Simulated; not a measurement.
## MnSe: which magnetic order is lowest

A self-consistent run ends on one state, which hangs on the start. Several orders of MnSe are therefore started and their energies compared.

Program: an electronic-structure code. Level of theory: PBEsol with U = 4 eV on Mn d; plane-wave spin-polarised DFT, collinear, PAW, self-consistent single point; PAW set soft_1. Results are calculated unless marked as measured.

The database entry behind the starting cell differs from later determinations by our own check (about 0.4 % short), so it need not match the best structure at ambient conditions.

### 1. The structure

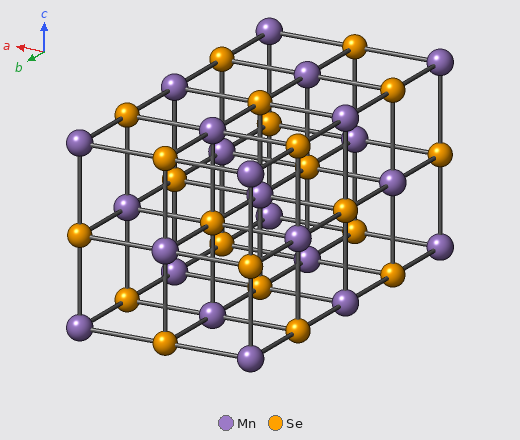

The starting structure, seen from a free direction (manganese light purple, selenium orange). 1×2×1 cells are drawn. This picture shows the conventional cell, with its axes. Some periodic images of atoms are drawn too.

### 2. Order 1, typed as ferro +

A self-consistent run from these starting moments shows which magnetic state they lead to.

All moments start parallel, the simplest order.

Contents of input.yaml:

```yaml
crystal:
  lattice:
    - [0.0, 2.72, 2.72]
    - [2.72, 0.0, 2.72]
    - [2.72, 2.72, 0.0]
  atoms:
    - { symbol: Mn, position: [0.0, 0.0, 0.0], spin: 4.5 }
    - { symbol: Se, position: [0.5, 0.5, 0.5] }
magnetization:
  spin_polarized: true
kpoints:
  mp_grid: { grid: [10, 10, 10] }
hamiltonian:
  xc: pbesol
  hubbard:
    sites: [{ species: Mn, l: d, u_eff: 4.0 }]
    projectors: ortho-atomic
  pseudopotentials: { kind: paw, paw: { folder: soft_1 }, xc_functional: pbe }
scf:
  occupations: { method: fermi_dirac, width: 0.05 }
checkpoint:
  write: ground.run
  compress: false
  write_wavefunctions: false
  write_every: 100000
```

Command:

```bash
$ dft run input.yaml --threads 4 --pin off --max-ram 8192MiB --backend cpu --events-out ev --progress --plain --runs-dir out
```

Numbers of over 12 decimals in the logs are rounded to 6 here.

Output:

```text
Engine: dft, x86_64-unknown-linux-gnu
Pseudopotentials: kind: paw
Pseudopotential: Mn, paw, valence charge 15, recommended cutoff 420 eV (normal), soft_1/Mn.paw
Pseudopotential: Se, paw, valence charge 16, recommended cutoff 420 eV (normal), soft_1/Se.paw
Functional definition: PBEsol
  exchange = pbesol_x
  correlation = pbesol_c
Crystal: 2 atoms, lattice volume = 40.247 Å³
Basis set: ecut = 420 eV, 749 PW (Γ)
Bands: 22, of which v1, the nominal top of the filled ones, is band 16 counted from 1 (15 counted from 0)
Symmetry: 48 space group operations
Space group: Fm-3m (ITA 225), of the structure as read, at distance tolerance 3.4e-5 Å
Magnetic group: BNS 225.116 (UNI 1618), of the structure as read, at distance tolerance 3.4e-5 Å
k-points: 47 of 1000
Non-local potential: Mn, projectors of the file, l = 0: 3, l = 1: 2, l = 2: 3, l = 3: 1
Non-local potential: Se, projectors of the file, l = 0: 2, l = 1: 2, l = 2: 3, l = 3: 1
PAW form: soft (Blöchl's): semilocal exchange-correlation on the pseudo side does not see the compensation charge
PAW frozen core: Mn, regenerated for the run's functional, and the local potential with it (the file was generated under x = pbe(κ = 0.804, μ = 0.219515), c = pbe(β = 0.066725))
PAW frozen core: Se, regenerated for the run's functional, and the local potential with it (the file was generated under x = pbe(κ = 0.804, μ = 0.219515), c = pbe(β = 0.066725))
PAW one-centre angular grid: Mn, 590 points (default); XC on 64 Gauss nodes
PAW one-centre angular grid: Se, 590 points (default); XC on 64 Gauss nodes
Initial density: superposition of atomic densities (chi_scale 0.1, normalization cell, long waves kept (reshape's long-wave potential 0.00 eV rms))
Starting moments: Σ|m| = 4.5 μB on 1 of 2 sites
Initial wavefunctions: pseudopotential atomic-orbital guess
Functional: x = pbesol(κ = 0.804, μ = 0.123457), c = pbesol(β = 0.046)
SCF iter   1: F=—  HF=-9293.990688 eV  |F-HF|=—  |Δ(HF+E_count)|=         —  Δρ=1.02e-1 (↑7.09e-2 ↓1.02e-1)  dr2=1.29e1  dr2_m=1.32e-1  M=4.165 μB ∫|m|=4.167 μB  β_m=0.30  ethr=3.10e-3  ⟨swp⟩=5.1  Hψ=8525  notcnv=0
preconditioner: auto → Kerker (q_TF=auto, 2.612 Å⁻¹)  [metal: Δε(μ)=0.006 eV  Ē_g=10.316 eV  σ=0.050 eV  W_gap=0.03  n_scr=14 (ndim 8)  ℏωp=21.1 eV  f_vac=0.000  D(μ)=3.16/eV (n_scr^D=26)]
spin=Collinear: Kerker preconditioning applied to the charge; magnetization (m = ρ↑ − ρ↓) channel mixes plain (no charge-response kernel on spin).
SCF iter   2: F=—  HF=-9292.539197 eV  |F-HF|=—  |Δ(HF+E_count)|=    1.45e0  Δρ=3.58e-2 (↑3.58e-2 ↓2.05e-2)  dr2=6.46e-1  dr2_m=1.80e-1  M=4.956 μB ∫|m|=4.959 μB  β_m=1.00  ethr=3.10e-3  ⟨swp⟩=2.9  Hψ=5130  notcnv=0  defer=30
SCF iter   3: F=—  HF=-9292.529423 eV  |F-HF|=—  |Δ(HF+E_count)|=   9.77e-3  Δρ=1.49e-2 (↑1.49e-2 ↓1.02e-2)  dr2=1.99e-1  dr2_m=9.44e-3  M=4.999 μB ∫|m|=5.003 μB  β_m=1.00  ethr=2.08e-3  ⟨swp⟩=2.1  Hψ=3189  notcnv=0  defer=52
SCF iter   4: F=—  HF=-9292.531929 eV  |F-HF|=—  |Δ(HF+E_count)|=   2.51e-3  Δρ=5.25e-3 (↑3.11e-3 ↓5.25e-3)  dr2=2.15e-2  dr2_m=1.61e-3  M=5.000 μB ∫|m|=5.002 μB  β_m=0.30  ethr=6.44e-4  ⟨swp⟩=3.5  Hψ=4073  notcnv=0  defer=52
Mixer restart at iter 4: flushing history
spin-set hold released at iteration 4 (site moments contracting): the magnetisation degrees of freedom join the quasi-Newton model from the next iteration; the mixer history was flushed
SCF iter   5: F=—  HF=-9292.580231 eV  |F-HF|=—  |Δ(HF+E_count)|=   4.83e-2  Δρ=4.39e-3 (↑2.80e-3 ↓4.39e-3)  dr2=1.72e-2  dr2_m=9.76e-4  M=5.000 μB ∫|m|=5.002 μB  β_m=0.65  ethr=6.93e-5  ⟨swp⟩=1.4  Hψ=2471  notcnv=0  defer=52
SCF iter   6: F=—  HF=-9292.624101 eV  |F-HF|=—  |Δ(HF+E_count)|=   4.39e-2  Δρ=1.21e-3 (↑1.21e-3 ↓7.89e-4)  dr2=5.34e-4  dr2_m=1.38e-4  M=5.000 μB ∫|m|=5.002 μB  β_m=0.60  ethr=5.56e-5  ⟨swp⟩=2.0  Hψ=4032  notcnv=0  defer=52
SCF iter   7: F=—  HF=-9292.623918 eV  |F-HF|=—  |Δ(HF+E_count)|=   1.84e-4  Δρ=4.62e-4 (↑3.38e-4 ↓4.62e-4)  dr2=2.40e-4  dr2_m=1.12e-5  M=5.000 μB ∫|m|=5.002 μB  β_m=0.76  ethr=1.72e-6  ⟨swp⟩=2.0  Hψ=4034  notcnv=0  defer=53
SCF iter   8: F=—  HF=-9292.624026 eV  |F-HF|=—  |Δ(HF+E_count)|=   1.08e-4  Δρ=1.38e-4 (↑1.38e-4 ↓1.37e-4)  dr2=2.56e-5  dr2_m=2.26e-7  M=5.000 μB ∫|m|=5.002 μB  β_m=0.88  ethr=7.73e-7  ⟨swp⟩=2.1  Hψ=2572  notcnv=0  defer=53
SCF iter   9: F=—  HF=-9292.624041 eV  |F-HF|=—  |Δ(HF+E_count)|=   1.48e-5  Δρ=4.15e-5 (↑4.15e-5 ↓4.02e-5)  dr2=2.98e-6  dr2_m=5.16e-8  M=5.000 μB ∫|m|=5.002 μB  β_m=0.94  ethr=8.27e-8  ⟨swp⟩=2.0  Hψ=2622  notcnv=0  defer=51
SCF iter  10: F=—  HF=-9292.624042 eV  |F-HF|=—  |Δ(HF+E_count)|=   1.33e-6  Δρ=1.40e-5 (↑1.32e-5 ↓1.40e-5)  dr2=3.60e-7  dr2_m=1.01e-9  M=5.000 μB ∫|m|=5.002 μB  β_m=0.97  ethr=9.61e-9  ⟨swp⟩=2.2  Hψ=2897  notcnv=0  defer=51
SCF iter  11: F=—  HF=-9292.624042 eV  |F-HF|=—  |Δ(HF+E_count)|=   1.78e-7  Δρ=4.66e-6 (↑4.66e-6 ↓3.66e-6)  dr2=2.32e-8  dr2_m=4.14e-10  M=5.000 μB ∫|m|=5.002 μB  β_m=0.80  ethr=3.23e-10  ⟨swp⟩=3.0  Hψ=5112  notcnv=0
SCF iter  12: F=-9292.624042 eV  HF=-9292.624042 eV  |F-HF|=3.60e-10  |Δ(HF+E_count)|=   4.30e-8  Δρ=2.03e-6 (↑2.03e-6 ↓1.25e-6)  dr2=3.11e-9  dr2_m=3.90e-10  M=5.000 μB ∫|m|=5.002 μB  ethr=7.48e-11  ⟨swp⟩=3.0  Hψ=5088  notcnv=0
SCF 1 converged in 12 iterations: F = -9292.624042 eV  dr2 = 3.11e-9
  greatest PAW one-centre occupation: 1.000 electrons in one spin orbital (limit 2), on the Mn atom at site 0 (counted from 0), in its partial waves of l = 1
SCF converged after 12 iterations
Magnetization: 5.0000 μB (18.0000 up, 13.0000 down)
Absolute magnetization: 5.0001 μB (∫|ρ↑−ρ↓|, with the PAW one-centre terms)
Spin contamination: 0.0148 ħ² per cell (⟨S²⟩ above its minimum at these occupations)
Per-site moments (μB) at R_I (Å): [(4.557010, 1.122), (0.081114, 1.122)]
Free energy (F): -9292.624042 eV
Harris-Foulkes:  -9292.624042 eV  (|F-HF|=3.60e-10)
Internal energy: -9292.623501 eV  (E = F + TS)
E sigma→0 (E₀):  -9292.623772 eV
Entropy (-TS):   -0.000541 eV (-0.270 meV/atom)
Fermi energy:    10.815551 eV
--- Per-component energies (eV) ---
  E_band       = -669.676425
  E_kinetic    = 422.962220
  E_local      = -4856.938849  (includes V_loc(G=0)·N_el)
  E_nonlocal   = 115.312724
  E_hartree    = 2214.328640
  E_xc         = -190.305884
  E_vxc        = -225.946058  (∫ρ·V_xc dr)
  E_hubbard    = 0.552261  (on-site DFT+U / exact-exchange correction)
  E_vhub       = -9.415928  (the Hubbard potential's part of the band-sum identity)
  E_paw        = -3388.696338  (= ΣΔE_a)
  E_vpaw       = -544.305237  (= ΣTr[D̂ρ^β])
  E_aug_tail   = -0.000285  (compensation charges beyond the density's cutoff)
  E_ewald      = -3611.016093
  E_core_change = 1.178102  (= ΣΔE_core)
  E_smearing   = -0.000541  (= −TS)
  E_closure    = -0.000000  (closes the sum)
  Σ components = -9292.624042   (vs F -9292.624042, Δ=0.00e0)
Occupation matrices written to <dir>
```

Wall time 1.9 s (4 threads of Intel Xeon 6975P-C (Granite Rapids), shared host); peak memory 0.39 GiB.

Reading the cycles: dr2 is the Hartree energy of the density residual (eV), the measure of convergence; HF is the Harris–Foulkes estimate of the energy, which meets the free energy F at convergence.

Site moment by atom:

```csv
atom,site moment (μB)
Mn1,4.56
Se2,0.08
```

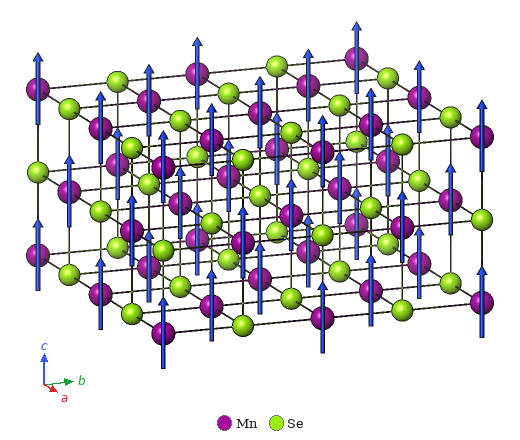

Site moment as arrows, the longest 4.56 μB. Up and down stand for the sign. Arrows give size and sign along the axis of quantisation, drawn up and down the page. 2×2×1 conventional cells are drawn. Some periodic images of atoms are drawn too.

The run ends ferromagnetic, with moments up to 4.56 μB.

### 3. Run 2 (antiferro q=(0,1/2,1/2) +−)

Wavevectors q are in fractions of the reciprocal vectors of the first cell as typed.

Opposed moments come next; the k mesh has the same density, so that energies compare.

To compare like with like, the orbital state of the lowest run so far is carried over.

The cell is doubled to 4 atoms to hold this order.

Contents of input.yaml:

```yaml
crystal:
  lattice:
    - [0.0, 2.72, 2.72]
    - [5.44, 0.0, 5.44]
    - [5.44, 2.72, 2.72]
  atoms:
    - { symbol: Mn, position: [0.0, 0.0, 0.0], spin: 4.5 }
    - { symbol: Mn, position: [0.0, 0.5, 0.0], spin: -4.5 }
    - { symbol: Se, position: [0.5, 0.0, 0.5] }
    - { symbol: Se, position: [0.5, 0.5, 0.5] }
magnetization:
  spin_polarized: true
kpoints:
  mp_grid: { grid: [10, 5, 10] }
hamiltonian:
  xc: pbesol
  hubbard:
    occupation_matrices:
      a0_more:
        matrix:
          - [0.9927, 0.0, 0.0, 0.0, 0.0]
          - [0.0, 0.998, 0.0, 0.0, 0.0]
          - [0.0, 0.0, 0.998, 0.0, 0.0]
          - [0.0, 0.0, 0.0, 0.9927, 0.0]
          - [0.0, 0.0, 0.0, 0.0, 0.998]
      a0_less:
        matrix:
          - [0.1051, 0.0, 0.0, 0.0, 0.0]
          - [0.0, 0.0233, 0.0, 0.0, 0.0]
          - [0.0, 0.0, 0.0233, 0.0, 0.0]
          - [0.0, 0.0, 0.0, 0.1051, 0.0]
          - [0.0, 0.0, 0.0, 0.0, 0.0233]
    sites:
      - { site: 0, l: d, u_eff: 4.0, starting_ns: [{ spin: up, occupation_matrix: a0_more }, { spin: down, occupation_matrix: a0_less }] }
      - { site: 1, l: d, u_eff: 4.0, starting_ns: [{ spin: up, occupation_matrix: a0_less }, { spin: down, occupation_matrix: a0_more }] }
    projectors: ortho-atomic
  pseudopotentials: { kind: paw, paw: { folder: soft_1 }, xc_functional: pbe }
scf:
  occupations: { method: fermi_dirac, width: 0.05 }
  lower_state_search: "off"
checkpoint:
  write: ground.run
  compress: false
  write_wavefunctions: false
  write_every: 100000
```

Output:

```text
[...]
Crystal: 4 atoms, lattice volume = 80.495 Å³
Basis set: ecut = 420 eV, 1539 PW (Γ)
Bands: 43, of which v1, the nominal top of the filled ones, is band 31 counted from 1 (30 counted from 0)
Symmetry: 16 space group operations
[...]
k-points: 63 of 500
[...]
Starting moments: Σ|m| = 9 μB on 2 of 4 sites
Starting magnetic order: antiferromagnet; a translation exchanges its spin sublattices: spin-degenerate at every k-point
[...]
SCF iter   1: F=—  HF=-18588.221968 eV  |F-HF|=—  |Δ(HF+E_count)|=         —  Δρ=8.71e-2 (↑8.71e-2 ↓8.71e-2)  dr2=2.52e1  dr2_m=2.47e-1  M=0.000 μB ∫|m|=8.239 μB  β_m=0.30  ethr=3.10e-3  ⟨swp⟩=5.1  Hψ=9232  notcnv=0  defer=14
[...]
SCF iter   2: F=—  HF=-18585.198845 eV  |F-HF|=—  |Δ(HF+E_count)|=    3.02e0  Δρ=2.88e-2 (↑2.88e-2 ↓2.88e-2)  dr2=1.30e0  dr2_m=3.44e-1  M=0.000 μB ∫|m|=9.499 μB  β_m=1.00  ethr=3.10e-3  ⟨swp⟩=3.0  Hψ=6188  notcnv=0  defer=137
[...]
spin=Collinear: Resta preconditioning applied to the charge; magnetization (m = ρ↑ − ρ↓) channel mixes plain (no charge-response kernel on spin).
SCF iter   3: F=—  HF=-18585.130115 eV  |F-HF|=—  |Δ(HF+E_count)|=   6.87e-2  Δρ=1.24e-2 (↑1.24e-2 ↓1.24e-2)  dr2=3.98e-1  dr2_m=1.59e-2  M=0.000 μB ∫|m|=9.622 μB  β_m=1.00  ethr=2.10e-3  ⟨swp⟩=2.2  Hψ=3747  notcnv=0  defer=234
[...]
SCF iter  11: F=-18585.267166 eV  HF=-18585.267166 eV  |F-HF|=2.86e-8  |Δ(HF+E_count)|=   2.68e-8  Δρ=4.93e-6 (↑4.93e-6 ↓4.93e-6)  dr2=6.79e-8  dr2_m=6.04e-10  M=0.000 μB ∫|m|=9.743 μB  ethr=1.61e-10  ⟨swp⟩=3.1  Hψ=5669  notcnv=0
SCF 1 converged in 11 iterations: F = -18585.267166 eV  dr2 = 6.79e-8
[...]
SCF converged after 11 iterations
Magnetization: 0.0000 μB (31.0000 up, 31.0000 down)
Absolute magnetization: 9.7439 μB (∫|ρ↑−ρ↓|, with the PAW one-centre terms)
[...]
Per-site moments (μB) at R_I (Å): [(4.530366, 1.122000), (-4.530366, 1.122), (-0.024726, 1.122), (0.024726, 1.122000)]
Free energy (F): -18585.267166 eV
[...]
Internal energy: -18585.266613 eV  (E = F + TS)
E sigma→0 (E₀):  -18585.266889 eV
Entropy (-TS):   -0.000552 eV (-0.138 meV/atom)
Fermi energy:    10.757731 eV
[...]
--- Specified on-site occupations, and those of the state reported ---
  electrons in the specified blocks: 10.5190 specified, 10.5359 found
  site 0 (l=d) ↓: largest change of an orbital's occupation 0.0038; electrons 0.2801 specified, 0.2900 found; spectral distance 0.0052
  site 1 (l=d) ↑: largest change of an orbital's occupation 0.0038; electrons 0.2801 specified, 0.2900 found; spectral distance 0.0052
[...]
Occupation matrices written to <dir>
```

Run time: 2.1 s. Hardware: 4 threads; peak memory 0.68 GiB.

Site moment by atom:

```csv
atom,site moment (μB)
Mn1,4.53
Mn2,-4.53
Se3,-0.02
Se4,0.02
```

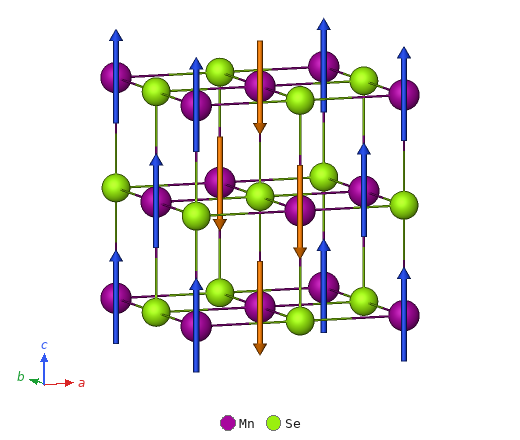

Site moment as arrows, the longest 4.53 μB. Up and down stand for the sign. Arrows give size and sign along the axis of quantisation, drawn up and down the page. The two directions have two colours. Some periodic images of atoms are drawn too.

The run ends antiferromagnetic, with moments up to 4.53 μB, 4.77 meV an atom below the first run in free energy.

### 4. Order 3, typed as antiferro q=(0,0,1/2) +−

The density is converged from the given moments; the state reached depends on that start.

To compare like with like, the orbital state of the lowest run so far is carried over.

This order needs a doubled cell of 4 atoms.

This run holds the same structure in another cell (b 7.693 → 3.847 Å, c 6.663 → 7.693 Å, α 30.0 → 60.0°, β 54.7 → 60.0°).

Contents of input.yaml:

```yaml
crystal:
  lattice:
    - [0.0, 2.72, 2.72]
    - [2.72, 0.0, 2.72]
    - [5.44, 5.44, 0.0]
  atoms:
    - { symbol: Mn, position: [0.0, 0.0, 0.0], spin: 4.5 }
    - { symbol: Mn, position: [0.0, 0.0, 0.5], spin: -4.5 }
    - { symbol: Se, position: [0.5, 0.5, 0.25] }
    - { symbol: Se, position: [0.5, 0.5, 0.75] }
magnetization:
  spin_polarized: true
kpoints:
  mp_grid: { grid: [10, 10, 5] }
hamiltonian:
  xc: pbesol
  hubbard:
    occupation_matrices:
      a0_more:
        matrix:
          - [0.9923, 0.0, 0.0, 0.0, 0.0]
          - [0.0, 0.9976, 0.0, 0.0, 0.0]
          - [0.0, 0.0, 0.998, 0.0, 0.0]
          - [0.0, 0.0, 0.0, 0.9922, 0.0]
          - [0.0, 0.0, 0.0, 0.0, 0.9976]
      a0_less:
        matrix:
          - [0.1081, 0.0, 0.0, 0.0014, 0.0]
          - [0.0, 0.0257, 0.0, 0.0, 0.0]
          - [0.0, 0.0, 0.0241, 0.0, 0.0]
          - [0.0014, 0.0, 0.0, 0.1064, 0.0]
          - [0.0, 0.0, 0.0, 0.0, 0.0257]
    sites:
      - { site: 0, l: d, u_eff: 4.0, starting_ns: [{ spin: up, occupation_matrix: a0_more }, { spin: down, occupation_matrix: a0_less }] }
      - { site: 1, l: d, u_eff: 4.0, starting_ns: [{ spin: up, occupation_matrix: a0_less }, { spin: down, occupation_matrix: a0_more }] }
    projectors: ortho-atomic
  pseudopotentials: { kind: paw, paw: { folder: soft_1 }, xc_functional: pbe }
scf:
  occupations: { method: fermi_dirac, width: 0.05 }
  lower_state_search: "off"
checkpoint:
  write: ground.run
  compress: false
  write_wavefunctions: false
  write_every: 100000
```

Output:

```text
[...]
Free energy (F): -18585.324464 eV
[...]
Internal energy: -18585.324464 eV  (E = F + TS)
E sigma→0 (E₀):  -18585.324464 eV
Entropy (-TS):   -0.000000 eV (-0.000 meV/atom)
Fermi energy:    10.829302 eV
[...]
--- Specified on-site occupations, and those of the state reported ---
  electrons in the specified blocks: 10.5354 specified, 10.5973 found
[...]
Occupation matrices written to <dir>
[key lines of the parts left out:]
SCF converged after 12 iterations
Magnetization: 0.0000 μB (31.0000 up, 31.0000 down)
```

The job ended after 8.5 s (4 threads; peak memory 1.4 GiB).

Site moment by atom:

```csv
atom,site moment (μB)
Mn1,4.46
Mn2,-4.46
Se3,0.00
Se4,0.00
```

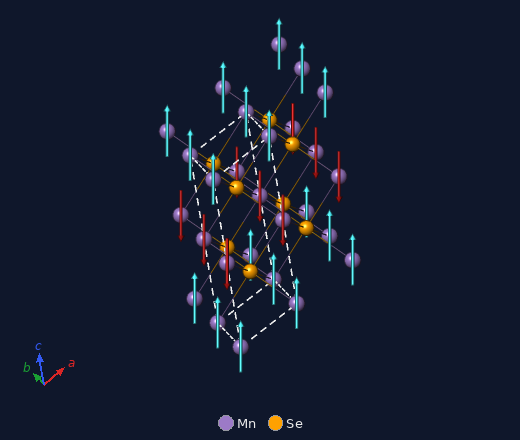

Site moment as arrows, the longest 4.46 μB. Up and down stand for the sign. Arrows give size and sign along the axis of quantisation, drawn up and down the page. The two directions have two colours. Bonds to atoms that aren't drawn are left out. 2×2×1 cells are drawn. Some periodic images of atoms are drawn too.

The run ends antiferromagnetic, with moments up to 4.46 μB, 19.1 meV an atom below the first run in free energy.

(Part 1 of 2 ends here.)

[Logs and program files are shortened in this print: banners, set-up blocks, solver, clock and traceback lines can be left out without a mark of their own.]

[Logs are printed without paths, hosts, clocks, repeated set-up lines and the standing remarks that a program may print on its own settings, such as how far it seeks lower states.]

[Hosts, paths, dates, database ids (printed as entryN), source tags and the programs' standing remarks are cut or masked in the printed files.]

[Where a cell is said to come from a database of computed structures, the database is the Materials Project.]
